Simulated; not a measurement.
# CeTe2: parallel and opposed starts

Aim: find out whether CeTe2 carries moments, and which collinear order costs least.

Main program and level: unnamed code; PBE with U = 6 eV on Ce f; plane-wave spin-polarised DFT, collinear, default PAW files, self-consistent single point.

The database entry behind the starting cell differs from later determinations by our own check (an axis about 1.1 % long against later determinations), so it need not match the best structure at ambient conditions.

In doubt: a part-filled 4f shell, where there is one, can sit in one of many states, so energies may not be the lowest and differences between runs may mislead.

### Step 1. Set-up

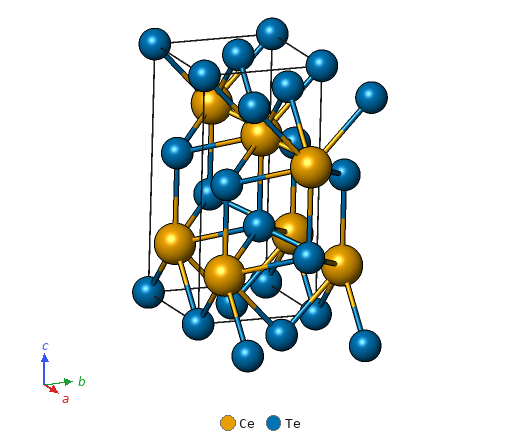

The cell as given, slightly off an axis (cerium orange, tellurium blue). 2×1×1 cells are drawn. Some periodic images of atoms are drawn too.

### Step 2. Run 1 (ferro ++)

A self-consistent run from these starting moments shows which magnetic state they lead to.

All moments start parallel, the simplest order.

input.yaml reads:

```yaml
crystal:
  lattice:
    - [4.52, 0.0, 0.0]
    - [0.0, 4.52, 0.0]
    - [0.0, 0.0, 9.12]
  atoms:
    - { symbol: Ce, position: [0.5, 0.0, 0.26], spin: 1.0 }
    - { symbol: Ce, position: [0.0, 0.5, 0.74], spin: 1.0 }
    - { symbol: Te, position: [0.0, 0.0, 0.0] }
    - { symbol: Te, position: [0.5, 0.5, 0.0] }
    - { symbol: Te, position: [0.5, 0.0, 0.625] }
    - { symbol: Te, position: [0.0, 0.5, 0.375] }
magnetization:
  spin_polarized: true
kpoints:
  mp_grid: { grid: [6, 6, 4] }
hamiltonian:
  xc: pbe
  hubbard: { sites: [{ species: Ce, l: f, u_eff: 6.0 }] }
scf:
  occupations: { method: fermi_dirac, width: 0.02 }
checkpoint:
  write: ground.run
  compress: false
  write_wavefunctions: false
  write_every: 100000
```

Command:

```sh
> dft run input.yaml --threads 4 --pin off --max-ram 8192MiB --backend cpu --events-out ev --progress --plain --runs-dir out
```

Numbers of over 12 decimals in the logs are rounded to 6 here.

Log:

```text
Ce: projections on atomic orbitals take those of the free atom [Kr 4d10] 4f1 5s2 5p6 5d1 6s2, of charge +0.00 (hamiltonian.pseudopotentials.projection_atoms); the dataset's partial waves leave at most 1.4e-5 of an orbital's norm unspanned inside its sphere
Te: projections on atomic orbitals take those of the free atom [Kr] 4d10 5s2 5p4, of charge +0.00 (hamiltonian.pseudopotentials.projection_atoms); the dataset's partial waves leave at most 7.8e-6 of an orbital's norm unspanned inside its sphere
band count auto-derived: 63 (N_el = 88.0; filled up to band 44; 54 by the electrons, moments and atoms)
Engine: dft, aarch64-unknown-linux-gnu
Pseudopotentials: kind: paw
Pseudopotential: Ce, paw, valence charge 12, recommended cutoff 420 eV (normal), Ce.paw
Pseudopotential: Te, paw, valence charge 16, recommended cutoff 420 eV (normal), Te.paw
Functional definition: PBE
  parameter kappa = 0.804
  parameter beta = 0.066725
  exchange = pbe_x(kappa = kappa, mu = beta*pi^2/3)
  correlation = pbe_c(beta = beta)
Crystal: 6 atoms, lattice volume = 186.325 Å³
Basis set: ecut = 420 eV, 3679 PW (Γ)
Bands: 68, of which v1, the nominal top of the filled ones, is band 44 counted from 1 (43 counted from 0)
Symmetry: 16 space group operations
Space group: P4/nmm (ITA 129), of the structure as read, at distance tolerance 5.7e-5 Å
Magnetic group: BNS 129.411 (UNI 1071), of the structure as read, at distance tolerance 5.7e-5 Å
k-points: 30 of 144
Non-local potential: Ce, projectors of the file, l = 0: 3, l = 1: 2, l = 2: 2, l = 3: 3
Non-local potential: Te, projectors of the file, l = 0: 2, l = 1: 2, l = 2: 2, l = 3: 2
PAW form: soft (Blöchl's): semilocal exchange-correlation on the pseudo side does not see the compensation charge
PAW one-centre angular grid: Ce, 590 points (default); XC on 64 Gauss nodes
PAW one-centre angular grid: Te, 590 points (default); XC on 64 Gauss nodes
Initial density: superposition of atomic densities (chi_scale 0.1, normalization cell, long waves kept (reshape's long-wave potential 0.10 eV rms))
Initial wavefunctions: pseudopotential atomic-orbital guess
Functional: x = pbe(κ = 0.804, μ = 0.219515), c = pbe(β = 0.066725)
SCF iter   1: F=—  HF=-41078.923601 eV  |F-HF|=—  |Δ(HF+E_count)|=         —  Δρ=6.42e-2 (↑2.50e-2 ↓6.42e-2)  dr2=7.48e0  dr2_m=1.12e0  M=2.065 μB ∫|m|=2.148 μB  β_m=0.30  ethr=3.10e-3  ⟨swp⟩=6.0  Hψ=16346  notcnv=0  defer=7
preconditioner: auto → Kerker (q_TF=auto, 2.408 Å⁻¹)  [metal: Δε(μ)=0.035 eV  Ē_g=7.282 eV  σ=0.020 eV  W_gap=0.38  n_scr=46 (ndim 8)  ℏωp=15.4 eV  f_vac=0.001  D(μ)=1.19/eV (n_scr^D=2)]
spin=Collinear: Kerker preconditioning applied to the charge; magnetization (m = ρ↑ − ρ↓) channel mixes plain (no charge-response kernel on spin).
SCF iter   2: F=—  HF=-41077.901610 eV  |F-HF|=—  |Δ(HF+E_count)|=    1.02e0  Δρ=4.57e-2 (↑1.76e-2 ↓4.57e-2)  dr2=4.07e0  dr2_m=5.74e-1  M=2.061 μB ∫|m|=2.138 μB  β_m=0.65  ethr=3.10e-3  ⟨swp⟩=2.1  Hψ=5599  notcnv=0  defer=1
preconditioner: auto → Resta (q_TF=auto, 2.408 Å⁻¹)  ε∞=5.4  [insulator: Δε(μ)=0.077 eV  Ē_g=7.330 eV  σ=0.020 eV  W_gap=0.51  n_scr=46 (ndim 8)  ℏωp=15.4 eV  f_vac=0.001  D(μ)=1.40/eV (n_scr^D=2)  ε∞_Penn≈5.4]
spin=Collinear: Resta preconditioning applied to the charge; magnetization (m = ρ↑ − ρ↓) channel mixes plain (no charge-response kernel on spin).
SCF iter   3: F=—  HF=-41077.127995 eV  |F-HF|=—  |Δ(HF+E_count)|=   7.74e-1  Δρ=3.13e-3 (↑3.13e-3 ↓2.42e-3)  dr2=8.22e-2  dr2_m=9.36e-4  M=2.003 μB ∫|m|=2.103 μB  β_m=0.76  ethr=3.10e-3  ⟨swp⟩=3.5  Hψ=9725  notcnv=0  defer=2
SCF iter   4: F=—  HF=-41077.114619 eV  |F-HF|=—  |Δ(HF+E_count)|=   1.34e-2  Δρ=1.17e-3 (↑1.17e-3 ↓1.03e-3)  dr2=1.04e-2  dr2_m=5.24e-5  M=2.002 μB ∫|m|=2.115 μB  β_m=0.88  ethr=9.35e-5  ⟨swp⟩=3.2  Hψ=8283  notcnv=0  defer=2
SCF iter   5: F=—  HF=-41077.119175 eV  |F-HF|=—  |Δ(HF+E_count)|=   4.56e-3  Δρ=3.28e-4 (↑3.28e-4 ↓2.66e-4)  dr2=1.11e-3  dr2_m=1.21e-5  M=2.002 μB ∫|m|=2.124 μB  β_m=0.90  ethr=1.18e-5  ⟨swp⟩=2.5  Hψ=6937  notcnv=0
SCF iter   6: F=—  HF=-41077.120141 eV  |F-HF|=—  |Δ(HF+E_count)|=   9.65e-4  Δρ=1.08e-4 (↑1.08e-4 ↓9.20e-5)  dr2=1.51e-4  dr2_m=3.76e-6  M=2.004 μB ∫|m|=2.130 μB  β_m=0.93  ethr=1.26e-6  ⟨swp⟩=2.2  Hψ=8112  notcnv=0
SCF iter   7: F=—  HF=-41077.120176 eV  |F-HF|=—  |Δ(HF+E_count)|=   3.55e-5  Δρ=4.86e-5 (↑4.86e-5 ↓3.89e-5)  dr2=1.42e-5  dr2_m=2.68e-7  M=2.003 μB ∫|m|=2.131 μB  β_m=0.96  ethr=1.72e-7  ⟨swp⟩=2.1  Hψ=7157  notcnv=0
Symmetry: 8 space group operations
k-points: 30 of 144 (time reversal used)
Initial density: handed on by an earlier stage of this run
SCF iter   1: F=—  HF=-41077.144218 eV  |F-HF|=—  |Δ(HF+E_count)|=         —  Δρ=1.38e-2 (↑1.38e-2 ↓5.53e-4)  dr2=7.03e-2  dr2_m=8.76e-2  M=2.002 μB ∫|m|=2.173 μB  ethr=1.14e-6  ⟨swp⟩=9.3  Hψ=25817  notcnv=0  defer=447
iteration 1: the SCF starts in the orbital order of the open f shells that the search before it chose, by its bands or by converging an SCF in each of two, with that order's moments; the next order that was found lies 0.2 meV higher
preconditioner: auto → Resta (q_TF=auto, 2.408 Å⁻¹)  ε∞=5.3  [insulator: Δε(μ)=0.096 eV  Ē_g=7.404 eV  σ=0.020 eV  W_gap=0.83  n_scr=46 (ndim 8)  ℏωp=15.4 eV  f_vac=0.001  D(μ)=0.62/eV (n_scr^D=2)  ε∞_Penn≈5.3]
spin=Collinear: Resta preconditioning applied to the charge; magnetization (m = ρ↑ − ρ↓) channel mixes plain (no charge-response kernel on spin).
SCF iter   2: F=—  HF=-41077.155174 eV  |F-HF|=—  |Δ(HF+E_count)|=   1.10e-2  Δρ=7.48e-4 (↑2.75e-4 ↓7.48e-4)  dr2=4.15e-4  dr2_m=3.00e-4  M=2.001 μB ∫|m|=2.194 μB  β_m=0.30  ethr=1.14e-6  ⟨swp⟩=5.0  Hψ=11491  notcnv=0
SCF iter   3: F=—  HF=-41077.155363 eV  |F-HF|=—  |Δ(HF+E_count)|=   1.89e-4  Δρ=5.52e-4 (↑1.94e-4 ↓5.52e-4)  dr2=2.08e-4  dr2_m=1.66e-4  M=2.001 μB ∫|m|=2.194 μB  β_m=0.65  ethr=4.72e-7  ⟨swp⟩=1.5  Hψ=4244  notcnv=0
SCF iter   4: F=—  HF=-41077.155628 eV  |F-HF|=—  |Δ(HF+E_count)|=   2.65e-4  Δρ=4.22e-5 (↑2.74e-5 ↓4.22e-5)  dr2=2.41e-6  dr2_m=1.46e-6  M=2.001 μB ∫|m|=2.198 μB  β_m=0.73  ethr=2.37e-7  ⟨swp⟩=2.0  Hψ=5655  notcnv=0
SCF iter   5: F=—  HF=-41077.155631 eV  |F-HF|=—  |Δ(HF+E_count)|=   3.94e-6  Δρ=9.73e-6 (↑9.73e-6 ↓9.09e-6)  dr2=3.34e-7  dr2_m=5.89e-8  M=2.002 μB ∫|m|=2.198 μB  β_m=0.86  ethr=1.14e-10  ⟨swp⟩=7.0  Hψ=17973  notcnv=0
SCF iter   6: F=—  HF=-41077.155632 eV  |F-HF|=—  |Δ(HF+E_count)|=   6.15e-7  Δρ=4.57e-6 (↑4.57e-6 ↓2.17e-6)  dr2=3.23e-8  dr2_m=1.12e-8  M=2.002 μB ∫|m|=2.198 μB  β_m=0.93  ethr=1.14e-10  ⟨swp⟩=4.0  Hψ=11720  notcnv=0
SCF iter   7: F=—  HF=-41077.155632 eV  |F-HF|=—  |Δ(HF+E_count)|=   3.79e-7  Δρ=3.37e-6 (↑3.37e-6 ↓1.06e-6)  dr2=8.20e-9  dr2_m=6.92e-9  M=2.002 μB ∫|m|=2.198 μB  β_m=0.96  ethr=3.67e-11  ⟨swp⟩=4.0  Hψ=11315  notcnv=0
SCF iter   8: F=-41077.155633 eV  HF=-41077.155633 eV  |F-HF|=2.73e-8  |Δ(HF+E_count)|=   3.28e-7  Δρ=2.24e-6 (↑2.24e-6 ↓1.02e-6)  dr2=8.75e-9  dr2_m=2.60e-9  M=2.002 μB ∫|m|=2.198 μB  ethr=9.32e-12  ⟨swp⟩=5.0  Hψ=11772  notcnv=0
SCF 1 converged in 8 iterations: F = -41077.155633 eV  dr2 = 8.75e-9
  greatest PAW one-centre occupation: 0.998 electrons in one spin orbital (limit 2), on the Te atom at site 2 (counted from 0), in its partial waves of l = 2
SCF converged after 15 iterations (7 of them in the search for the orbital order of the open f shells)
Magnetization: 2.0015 μB (45.0008 up, 42.9992 down)
Absolute magnetization: 2.1624 μB (∫|ρ↑−ρ↓|, with the PAW one-centre terms)
Spin contamination: 0.0087 ħ² per cell (⟨S²⟩ above its minimum at these occupations)
Per-site moments (μB) at R_I (Å): [(0.999781, 1.351225), (0.999781, 1.351225), (-0.00880257, 1.318401), (-0.00880257, 1.318401), (-0.016510, 1.373130), (-0.016510, 1.373130)]
Free energy (F): -41077.155633 eV
Harris-Foulkes:  -41077.155633 eV  (|F-HF|=2.73e-8)
Internal energy: -41077.154483 eV  (E = F + TS)
E sigma→0 (E₀):  -41077.155058 eV
Entropy (-TS):   -0.001150 eV (-0.192 meV/atom)
Fermi energy:    11.369423 eV
--- Per-component energies (eV) ---
  E_band       = -976.845787
  E_kinetic    = 1458.839156
  E_local      = -5646.876408  (includes V_loc(G=0)·N_el)
  E_nonlocal   = -1315.939998
  E_hartree    = 3448.486146
  E_xc         = -943.253365
  E_vxc        = -911.752993  (∫ρ·V_xc dr)
  E_hubbard    = 0.503425  (on-site DFT+U / exact-exchange correction)
  E_vhub       = -5.469866  (the Hubbard potential's part of the band-sum identity)
  E_paw        = -29610.488717  (= ΣΔE_a)
  E_vpaw       = -1452.616389  (= ΣTr[D̂ρ^β])
  E_aug_tail   = -0.000705  (compensation charges beyond the density's cutoff)
  E_ewald      = -8468.424016
  E_smearing   = -0.001150  (= −TS)
  E_closure    = -0.000000  (closes the sum)
  Σ components = -41077.155633   (vs F -41077.155633, Δ=0.00e0)
--- Band table (eV; the first three rows and the last of 60) ---
  k-point 0 ↑: bands = [... 40 lower, 9.3552, 10.6379, 10.6379, 11.0827, 11.4249, 12.0229, 12.0229, 12.0391, ... 20 higher]
  k-point 1 ↑: bands = [... 40 lower, 9.3051, 10.5315, 10.7059, 10.7059, 11.5736, 12.0706, 12.0706, 12.3377, ... 20 higher]
  k-point 2 ↑: bands = [... 40 lower, 9.2584, 9.8318, 10.7718, 10.7718, 11.7624, 12.1172, 12.1172, 12.9443, ... 20 higher]
  k-point 29 ↓: bands = [... 40 lower, 9.8182, 9.8182, 13.3489, 13.3489, 13.3938, 13.3938, 14.2763, 14.2763, ... 20 higher]
Occupation matrices written to <dir>
```

Elapsed: 45 s, on 4 threads of Arm Neoverse V2, shared host; peak memory 1.1 GiB.

The column dr2 measures how far the density is from self-consistency, as an energy; F and HF (Harris–Foulkes) agree once it is small.

Site moment by atom:

```
atom  site moment (μB)
 Ce1             1.000
 Ce2             1.000
 Te3            -0.009
 Te4            -0.009
 Te5            -0.017
 Te6            -0.017
```

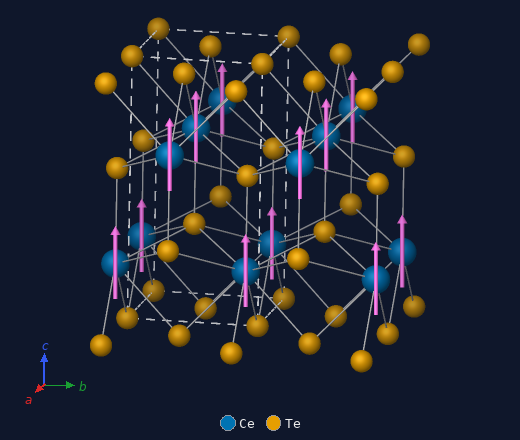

Site moment as arrows, the longest 1.000 μB. Up and down stand for the sign. Arrows give size and sign along the axis of quantisation, drawn up and down the page. 2×2×1 cells are drawn. Some periodic images of atoms are drawn too.

The run ends ferromagnetic, with moments up to 1.000 μB.

[end of part 1 of 4]

[Logs and program files are shortened in this print: banners, set-up blocks, solver, clock and traceback lines can be left out without a mark of their own.]

[Logs are printed without paths, hosts, clocks, repeated set-up lines and the standing remarks that a program may print on its own settings, such as how far it seeks lower states.]

[Hosts, paths, dates, database ids (printed as entryN), source tags and the programs' standing remarks are cut or masked in the printed files.]

[Where a cell is said to come from a database of computed structures, the database is the Materials Project.]
